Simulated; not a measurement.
# The band structure of Cs

Cs in the cubic space group Im3̄m, a = 6.067 Å. The bands below were taken from a PBE calculation by the program (a plane-wave cutoff of 420 eV and 5 × 5 × 5 k-points). Dots are the computed points. Zero is the Fermi level.

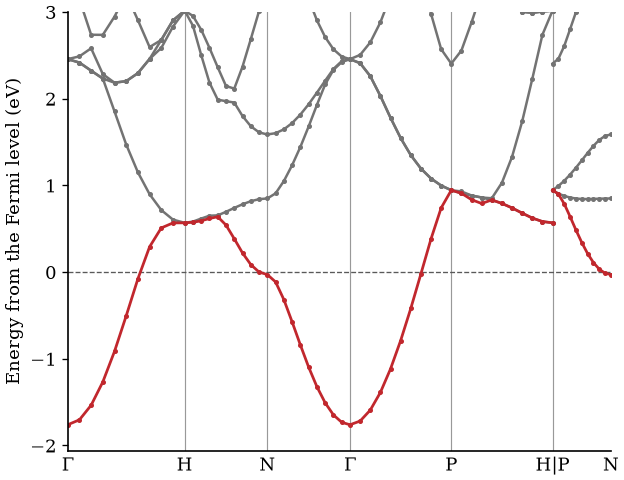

One band crosses the Fermi level on these lines, so there is no gap. It runs from −1.76 eV at Γ to 0.94 eV at P. Spin–orbit coupling isn't included.

Run time: 2 s on 4 threads of Intel Xeon Platinum 8488C (Sapphire Rapids), shared host (SCF and bands, PBE, Cs, 1 atom, k-mesh 5×5×5, cutoff 420 eV).
